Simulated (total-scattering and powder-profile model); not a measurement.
# CdSe₂: one structure, two pair distribution functions

CdSe₂, cubic, space group Pa3̄ (No. 205); a = 6.747 Å (computed by DFT). Both functions were computed from this structure, cut at Q = 25 Å⁻¹.

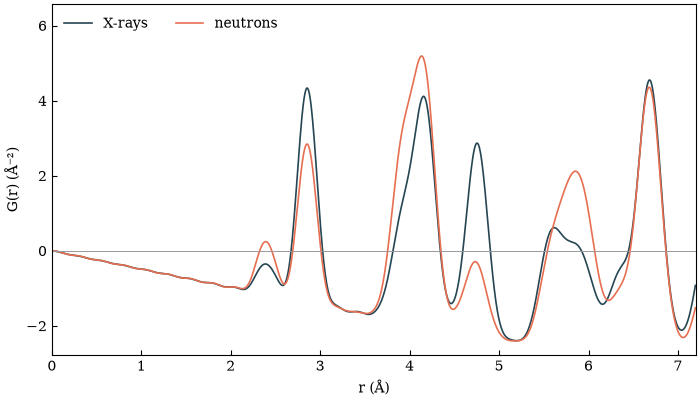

Every pair of atoms contributes at the same distance to both curves, but not with the same weight, since it counts by the product of what both atoms scatter. Cd–Cd pairs, nearest at 4.77 Å, have a weight of 1.54 with X-rays and 0.49 with neutrons (1 would be a pair of average scatterers). X-rays weigh atoms by their electrons (Cd 48 and Se 34), neutrons by nuclear scattering lengths (Cd 4.9 fm and Se 8.0 fm). Whether CdSe₂ takes this structure at room conditions isn't tested here.
